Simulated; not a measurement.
# Complex band structure of PbBrCl

PbBrCl in the tetragonal space group P4/nmm, a = 4.703 Å and c = 7.902 Å. The states were computed for this cell by PBE. Shown are waves along the normal of the (001) plane, without any component across it: on the right those that travel, on the left how fast the others decay. Energies count from the highest filled level.

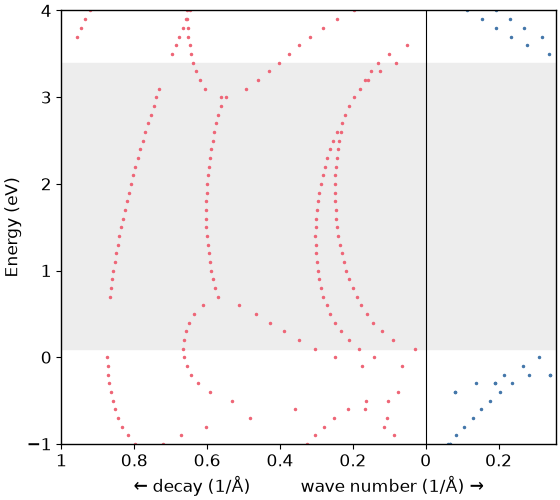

In the shaded range no wave travels along this direction; there every state dies off. The slowest one falls off by a factor e over 4.0 Å where it decays the fastest, 1.8 eV above the lower edge of that range. The chance to tunnel goes with the square of the amplitude: a layer 1.5 nm thick passes of the order of exp(−2 × 0.25 × 15) = 0.0006 of the waves at that energy. PBE makes the gap too small as a rule, and with it the decay. The run says nothing on whether this crystal structure is the stable one.

Run time: 92 s on 2 threads of Intel Xeon 6975P-C (Granite Rapids), shared host (SCF and transmission, PBE, PbBrCl, 6 atoms, k-mesh 5×5×3, cutoff 420 eV).
